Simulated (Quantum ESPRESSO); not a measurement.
# Monolayer T-MgBr2: surface electronic structure, part 3 of 7

How far below the vacuum do the levels of monolayer T-MgBr2 lie, and where along the normal do they sit?

Quantum ESPRESSO 7.5; DFT, PBEsol, plane waves, ultrasoft GBRV pseudopotentials, scalar-relativistic.

So far. Step 2 (The crystal that the slab is cut from): At this level the gap is 4.12 eV on the k-mesh of the self-consistent run, which can miss the band edges.

**4. Self-consistent run**

The self-consistent run comes first.

Input file scf.in:

```
&control
  calculation = 'scf'
  prefix = 'pes'
  outdir = './tmp'
  pseudo_dir = './pp'
  tprnfor = .true.
/
&system
  ibrav = 0
  nat = 3
  ntyp = 2
  ecutwfc = 40.0
  ecutrho = 200.0
  occupations = 'smearing'
  nbnd = 20
  smearing = 'fd'
  degauss = 0.00147
/
&electrons
  conv_thr = 3e-09
  mixing_beta = 0.3
  electron_maxstep = 120
  mixing_mode = 'local-TF'
/
ATOMIC_SPECIES
Br 79.9040 br_pbesol_v1.4.uspp.F.UPF
Mg 24.3050 mg_pbesol_v1.4.uspp.F.UPF
CELL_PARAMETERS angstrom
 3.781173420 0.000000000 0.000000000
 -1.890586710 3.274592240 0.000000000
 0.000000000 0.000000000 18.130000000
ATOMIC_POSITIONS crystal
Br 0.333333330 0.666666670 0.583238250
Mg 0.000000000 0.000000000 0.500000000
Br 0.666666670 0.333333330 0.416761750
K_POINTS automatic
12 12 1 0 0 0
```

Command:

```bash
$ OMP_NUM_THREADS=1 mpirun -n 8 pw.x -nk 8 -in scf.in > scf.out
```

The program printed:

```text
[banner, memory and clock lines left out]
Program PWSCF v.7.5 starts

          URL

     Message from routine setup:
     using ibrav=0 with symmetry is DISCOURAGED, use correct ibrav instead

     G-vector sticks info

     bravais-lattice index     =            0
     lattice parameter (alat)  =       7.1454  a.u.
     unit-cell volume          =    1514.8800 (a.u.)^3
     number of atoms/cell      =            3
     number of atomic types    =            2
     number of electrons       =        24.00
     number of Kohn-Sham states=           20
     kinetic-energy cutoff     =      40.0000  Ry
     charge density cutoff     =     200.0000  Ry
     scf convergence threshold =      3.0E-09
     mixing beta               =       0.3000
     number of iterations used =            8  local-TF  mixing
     Exchange-correlation= SLA  PW   PSX  PSC
                           (   1   4  10   8   0   0   0)

     celldm(1)=   7.145382  celldm(2)=   0.000000  celldm(3)=   0.000000
     celldm(4)=   0.000000  celldm(5)=   0.000000  celldm(6)=   0.000000

     crystal axes: (cart. coord. in units of alat)
               a(1) = (   1.000000   0.000000   0.000000 )
               a(2) = (  -0.500000   0.866025   0.000000 )
               a(3) = (   0.000000   0.000000   4.794808 )

     reciprocal axes: (cart. coord. in units 2 pi/alat)
               b(1) = (  1.000000  0.577350 -0.000000 )
               b(2) = (  0.000000  1.154701  0.000000 )
               b(3) = (  0.000000 -0.000000  0.208559 )

     PseudoPot. # 1 for Br read from file:
     ./pp/br_pbesol_v1.4.uspp.F.UPF
     Pseudo is Ultrasoft + core correction, Zval =  7.0
     Generated by new atomic code, or converted to UPF format
     Using radial grid of  879 points,  6 beta functions with:
                l(1) =   0
                l(2) =   0
                l(3) =   1
                l(4) =   1
                l(5) =   2
                l(6) =   2
     Q(r) pseudized with  8 coefficients,  rinner =    1.200   1.200   1.200
                                                       1.200   1.200

     PseudoPot. # 2 for Mg read from file:
     ./pp/mg_pbesol_v1.4.uspp.F.UPF
     Pseudo is Ultrasoft, Zval = 10.0
     Generated by new atomic code, or converted to UPF format
     Using radial grid of  821 points,  7 beta functions with:
                l(1) =   0
                l(2) =   0
                l(3) =   0
                l(4) =   1
                l(5) =   1
                l(6) =   2
                l(7) =   2
     Q(r) pseudized with  8 coefficients,  rinner =    1.200   1.200   1.200
                                                       1.200   1.200

     atomic species   valence    mass     pseudopotential
     Br                7.00    79.90400     Br( 1.00)
     Mg               10.00    24.30500     Mg( 1.00)

     12 Sym. Ops., with inversion, found

   Cartesian axes

     site n.     atom                  positions (alat units)
         1        Br     tau(   1) = (  -0.0000000   0.5773503   2.7965153  )
         2        Mg     tau(   2) = (   0.0000000   0.0000000   2.3974039  )
         3        Br     tau(   3) = (   0.5000000   0.2886751   1.9982925  )

     number of k points=    19  Fermi-Dirac smearing, width (Ry)=  0.0015
                       cart. coord. in units 2pi/alat
        k(    1) = (   0.0000000   0.0000000   0.0000000), wk =   0.0138889
        k(    2) = (   0.0000000   0.0962250   0.0000000), wk =   0.0833333
        k(    3) = (   0.0000000   0.1924501   0.0000000), wk =   0.0833333
        k(    4) = (   0.0000000   0.2886751   0.0000000), wk =   0.0833333
        k(    5) = (   0.0000000   0.3849002   0.0000000), wk =   0.0833333
        k(    6) = (   0.0000000   0.4811252   0.0000000), wk =   0.0833333
        k(    7) = (   0.0000000  -0.5773503   0.0000000), wk =   0.0416667
        k(    8) = (   0.0833333   0.1443376   0.0000000), wk =   0.0833333
        k(    9) = (   0.0833333   0.2405626   0.0000000), wk =   0.1666667
        k(   10) = (   0.0833333   0.3367877   0.0000000), wk =   0.1666667
        k(   11) = (   0.0833333   0.4330127   0.0000000), wk =   0.1666667
        k(   12) = (   0.0833333   0.5292377   0.0000000), wk =   0.1666667
        k(   13) = (   0.1666667   0.2886751   0.0000000), wk =   0.0833333
        k(   14) = (   0.1666667   0.3849002   0.0000000), wk =   0.1666667
        k(   15) = (   0.1666667   0.4811252   0.0000000), wk =   0.1666667
        k(   16) = (   0.1666667   0.5773503   0.0000000), wk =   0.0833333
        k(   17) = (   0.2500000   0.4330127   0.0000000), wk =   0.0833333
        k(   18) = (   0.2500000   0.5292377   0.0000000), wk =   0.1666667
        k(   19) = (   0.3333333   0.5773503   0.0000000), wk =   0.0277778

     Dense  grid:    72245 G-vectors     FFT dimensions: (  36,  36, 160)

     Smooth grid:    51815 G-vectors     FFT dimensions: (  30,  30, 144)

     Initial potential from superposition of free atoms

     starting charge      23.6997, renormalised to      24.0000

     negative rho (up, down):  4.336E-04 0.000E+00
     Starting wfcs are   13 randomized atomic wfcs +    7 random wfcs

     per-process dynamical memory:    57.3 Mb

     Self-consistent Calculation

     iteration #  1     ecut=    40.00 Ry     beta= 0.30
     Davidson diagonalization with overlap
     ethr =  1.00E-02,  avg # of iterations =  9.1

     Threshold (ethr) on eigenvalues was too large:
     Diagonalizing with lowered threshold

     Davidson diagonalization with overlap
     ethr =  2.99E-04,  avg # of iterations =  8.9

     negative rho (up, down):  2.947E-04 0.000E+00

     total energy              =    -206.49488060 Ry
     estimated scf accuracy    <       0.07083858 Ry

     iteration #  2     ecut=    40.00 Ry     beta= 0.30
     Davidson diagonalization with overlap
     ethr =  2.95E-04,  avg # of iterations =  1.3

     negative rho (up, down):  2.650E-04 0.000E+00

     total energy              =    -206.46502657 Ry
     estimated scf accuracy    <       0.04812104 Ry

     iteration #  3     ecut=    40.00 Ry     beta= 0.30
     Davidson diagonalization with overlap
     ethr =  2.01E-04,  avg # of iterations =  2.0

     negative rho (up, down):  1.140E-04 0.000E+00

     total energy              =    -206.47146598 Ry
     estimated scf accuracy    <       0.00336324 Ry

     iteration #  4     ecut=    40.00 Ry     beta= 0.30
     Davidson diagonalization with overlap
     ethr =  1.40E-05,  avg # of iterations = 13.9

     negative rho (up, down):  7.370E-05 0.000E+00

     total energy              =    -206.47225398 Ry
     estimated scf accuracy    <       0.00098056 Ry

     iteration #  5     ecut=    40.00 Ry     beta= 0.30
     Davidson diagonalization with overlap
     ethr =  4.09E-06,  avg # of iterations =  7.1

     negative rho (up, down):  1.828E-04 0.000E+00

     total energy              =    -206.47227714 Ry
     estimated scf accuracy    <       0.00028434 Ry

     iteration #  6     ecut=    40.00 Ry     beta= 0.30
     Davidson diagonalization with overlap
     ethr =  1.18E-06,  avg # of iterations =  4.6

     negative rho (up, down):  3.897E-04 0.000E+00

     total energy              =    -206.47227569 Ry
     estimated scf accuracy    <       0.00009013 Ry

     iteration #  7     ecut=    40.00 Ry     beta= 0.30
     Davidson diagonalization with overlap
     ethr =  3.76E-07,  avg # of iterations =  2.4

     negative rho (up, down):  4.439E-04 0.000E+00

     total energy              =    -206.47229468 Ry
     estimated scf accuracy    <       0.00001461 Ry

     iteration #  8     ecut=    40.00 Ry     beta= 0.30
     Davidson diagonalization with overlap
     ethr =  6.09E-08,  avg # of iterations =  4.7

     negative rho (up, down):  4.535E-04 0.000E+00

     total energy              =    -206.47230076 Ry
     estimated scf accuracy    <       0.00000603 Ry

     iteration #  9     ecut=    40.00 Ry     beta= 0.30
     Davidson diagonalization with overlap
     ethr =  2.51E-08,  avg # of iterations =  1.9

     negative rho (up, down):  2.943E-04 0.000E+00

     total energy              =    -206.47229852 Ry
     estimated scf accuracy    <       0.00000339 Ry

     iteration # 10     ecut=    40.00 Ry     beta= 0.30
     Davidson diagonalization with overlap
     ethr =  1.41E-08,  avg # of iterations =  3.3

     negative rho (up, down):  2.034E-04 0.000E+00

     total energy              =    -206.47229869 Ry
     estimated scf accuracy    <       0.00000028 Ry

     iteration # 11     ecut=    40.00 Ry     beta= 0.30
     Davidson diagonalization with overlap
     ethr =  1.18E-09,  avg # of iterations =  5.0

     negative rho (up, down):  1.456E-04 0.000E+00

     total energy              =    -206.47229876 Ry
     estimated scf accuracy    <       0.00000010 Ry

     iteration # 12     ecut=    40.00 Ry     beta= 0.30
     Davidson diagonalization with overlap
     ethr =  3.96E-10,  avg # of iterations =  2.1

     negative rho (up, down):  8.642E-05 0.000E+00

     total energy              =    -206.47229863 Ry
     estimated scf accuracy    <       0.00000007 Ry

     iteration # 13     ecut=    40.00 Ry     beta= 0.30
     Davidson diagonalization with overlap
     ethr =  2.96E-10,  avg # of iterations =  2.0

     negative rho (up, down):  7.984E-05 0.000E+00

     End of self-consistent calculation

          k = 0.0000 0.0000 0.0000 (  6483 PWs)   bands (ev):

   -77.6195 -44.5768 -44.5768 -44.5764 -17.6001 -17.0604  -6.8821  -4.4524
    -4.1694  -4.1694  -3.8379  -3.8379   1.0320   2.1372   3.1749   3.2661
     4.2166   5.1754   5.1754   5.3005

          k = 0.0000 0.0962 0.0000 (  6491 PWs)   bands (ev):

   -77.6194 -44.5770 -44.5768 -44.5764 -17.5647 -17.0401  -6.8470  -4.6119
    -4.2715  -4.2422  -4.0781  -3.8626   1.3208   2.4416   3.2650   3.3371
     4.2244   4.9826   5.2728   5.3176

          k = 0.0000 0.1925 0.0000 (  6459 PWs)   bands (ev):

   -77.6194 -44.5777 -44.5770 -44.5763 -17.4645 -16.9847  -6.7645  -5.1922
    -4.6285  -4.4187  -4.2903  -3.9428   1.9325   2.9662   3.4657   3.5830
     4.1867   4.8734   5.2026   5.6436

          k = 0.0000 0.2887 0.0000 (  6452 PWs)   bands (ev):

   -77.6194 -44.5786 -44.5772 -44.5761 -17.3172 -16.9109  -6.7298  -5.8785
    -5.1190  -4.6277  -4.3106  -4.0634   2.3324   2.8777   3.6502   4.0384
     4.5323   4.8882   5.4802   5.8757

          k = 0.0000 0.3849 0.0000 (  6460 PWs)   bands (ev):

   -77.6193 -44.5795 -44.5774 -44.5760 -17.1525 -16.8436  -6.9220  -6.3946
    -5.3196  -4.8131  -4.3647  -4.1866   2.0575   2.8702   3.6665   4.4403
     4.7849   5.4137   5.6551   5.8938

          k = 0.0000 0.4811 0.0000 (  6480 PWs)   bands (ev):

   -77.6193 -44.5802 -44.5776 -44.5758 -17.0106 -16.8079  -7.2284  -6.6894
    -5.2422  -4.9380  -4.4631  -4.2761   1.7324   2.8519   3.4375   4.7047
     5.3388   5.8348   5.9846   6.3035

          k = 0.0000-0.5774 0.0000 (  6496 PWs)   bands (ev):

   -77.6193 -44.5805 -44.5777 -44.5758 -16.9472 -16.8045  -7.3571  -6.7932
    -5.1580  -4.9818  -4.5293  -4.3085   1.6110   2.8550   3.3058   4.7094
     5.8052   6.1807   6.3307   6.6600

          k = 0.0833 0.1443 0.0000 (  6463 PWs)   bands (ev):

   -77.6194 -44.5775 -44.5769 -44.5763 -17.4969 -17.0022  -6.7875  -4.9694
    -4.6126  -4.2839  -4.2316  -3.9671   1.7753   2.9248   3.4090   3.4813
     4.1293   4.9439   5.0754   5.6694

          k = 0.0833 0.2406 0.0000 (  6461 PWs)   bands (ev):

[...]
4.2531   4.8589   5.2118   5.6609

          k = 0.0833 0.3368 0.0000 (  6461 PWs)   bands (ev):

[...]
4.6863   5.1244   5.5241   5.6414

          k = 0.0833 0.4330 0.0000 (  6476 PWs)   bands (ev):

[...]
5.0789   5.5757   5.8460   5.9759

          k = 0.0833 0.5292 0.0000 (  6483 PWs)   bands (ev):

[...]
5.4214   5.8975   6.4770   6.7953

          k = 0.1667 0.2887 0.0000 (  6443 PWs)   bands (ev):

[...]
4.5157   4.9808   5.2106   5.6587

          k = 0.1667 0.3849 0.0000 (  6459 PWs)   bands (ev):

[...]
5.0780   5.3841   5.5996   5.7726

          k = 0.1667 0.4811 0.0000 (  6481 PWs)   bands (ev):

[...]
5.3849   5.6556   6.2587   6.4656

          k = 0.1667 0.5774 0.0000 (  6478 PWs)   bands (ev):

   -77.6193 -44.5801 -44.5782 -44.5758 -16.9023 -16.7935  -7.1814  -6.6299
    -5.6545  -5.2685  -4.6393  -4.4583   2.2432   3.6548   3.9124   4.8962
     5.1116   6.4357   6.5180   6.8692

          k = 0.2500 0.4330 0.0000 (  6479 PWs)   bands (ev):

   -77.6193 -44.5798 -44.5784 -44.5758 -16.9658 -16.7890  -6.9653  -6.4322
    -5.8851  -5.2131  -4.8310  -4.3478   2.6235   3.7870   4.2713   5.1128
     5.4543   5.7188   5.8875   6.1926

          k = 0.2500 0.5292 0.0000 (  6489 PWs)   bands (ev):

   -77.6193 -44.5798 -44.5787 -44.5757 -16.8743 -16.7890  -6.9903  -6.4576
    -6.0865  -5.5014  -4.7076  -4.4581   2.5366   4.0125   4.2566   5.1827
     5.7305   6.1381   6.4336   6.7292

          k = 0.3333 0.5774 0.0000 (  6525 PWs)   bands (ev):

   -77.6193 -44.5793 -44.5793 -44.5757 -16.8149 -16.8149  -6.8665  -6.3474
    -6.3474  -5.7227  -4.5796  -4.5796   2.5862   4.1893   4.1893   5.7784
     6.2104   6.2104   6.3313   6.6345

     the Fermi energy is    -0.8891 ev

!    total energy              =    -206.47229866 Ry
     estimated scf accuracy    <          7.2E-10 Ry
     smearing contrib. (-TS)   =       0.00000000 Ry
     internal energy E=F+TS    =    -206.47229866 Ry

     The total energy is F=E-TS. E is the sum of the following terms:
     one-electron contribution =    -646.12770550 Ry
     hartree contribution      =     321.27322656 Ry
     xc contribution           =     -56.08273500 Ry
     ewald contribution        =     174.46491528 Ry

     convergence has been achieved in  13 iterations

     negative rho (up, down):  7.984E-05 0.000E+00

     Forces acting on atoms (cartesian axes, Ry/au):

     atom    1 type  1   force =     0.00000000    0.00000000    0.00191321
     atom    2 type  2   force =     0.00000000    0.00000000    0.00000000
     atom    3 type  1   force =     0.00000000    0.00000000   -0.00191321

     Total force =     0.002706     Total SCF correction =     0.000014

     XML data file, charge density, pseudopotentials, collected wavefunctions

                                        0.00s GPU  (     242 calls)
```

Elapsed: 17 s, on 8 MPI ranks of Arm Neoverse V2, shared host.

Numbers from this step:

```
free energy  : -2809.1987 eV
Fermi energy : -0.8891 eV
```

**5. Planar potential and vacuum level**

pp.x writes the bare plus Hartree potential and average.x takes its planar mean, whose flat part in the vacuum is the vacuum level.

Input file pp.in:

```
&inputpp
  prefix = 'pes'
  outdir = './tmp'
  filplot = 'v.dat'
  plot_num = 11
/
```

Input file average.in:

```
1
v.dat
1.0
400
3
3.779
```

Command:

```bash
$ OMP_NUM_THREADS=1 pp.x -in pp.in > pp.out
$ OMP_NUM_THREADS=1 average.x < average.in > average.out
```

The program printed:

```text
[banner, memory and clock lines left out]
Program POST-PROC v.7.5 starts

          URL

     ./tmp/pes.save/

     IMPORTANT: XC functional enforced from input :
     Exchange-correlation= PBESOL
                           (   1   4  10   8   0   0   0)
     Any further DFT definition will be discarded
     Please, verify this is what you really want

     G-vector sticks info

     negative rho (up, down):  7.984E-05 0.000E+00

     Calling punch_plot, plot_num =  11
     Writing data to file  v.dat
     Message from routine chdens:
     namelist plot not found or invalid, exiting
```

Run time: 1.9 s. Hardware: 1 MPI rank.

Numbers from this step:

```yaml
ionisation_potential_upper_face: 7.293 eV
upper_vacuum_level_less_the_lowest_empty_level_kohn_sham_affinity: 2.423 eV
ionisation_potential_lower_face: 7.293 eV
```

From the valence-band maximum. Table of planar mean, electrostatic potential by z:

```
z (Å)  planar mean, electrostatic potential (eV)
    0                                       7.29
    1                                       7.29
    2                                       7.29
    3                                       7.29
    4                                       7.29
    5                                       7.28
    6                                       6.99
    7                                       1.39
    8                                      0.267
    9                                      -4.88
   10                                      -1.35
   11                                       2.52
   12                                       6.83
   13                                       7.28
   14                                       7.29
   15                                       7.29
   16                                       7.29
   17                                       7.29
   18                                       7.29
```

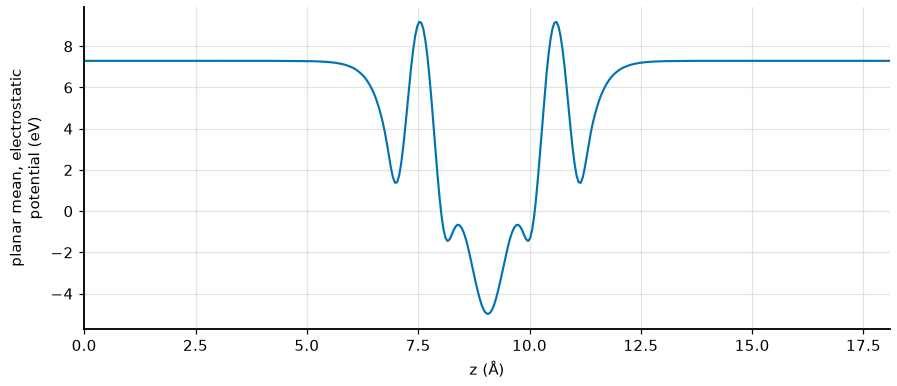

Planar mean, electrostatic potential against z.

(Part 3 of 7 ends here.)

[Logs are printed without paths, hosts, clocks, repeated set-up lines and the standing remarks that a program may print on its own settings, such as how far it seeks lower states.]

[Hosts, paths, dates, database ids (printed as entryN), source tags and the programs' standing remarks are cut or masked in the printed files.]

[Maps of the electrostatic potential energy from the unnamed code leave out the sawtooth potential of an applied field or a dipole correction, so their vacuum need not be flat; work functions include it.]
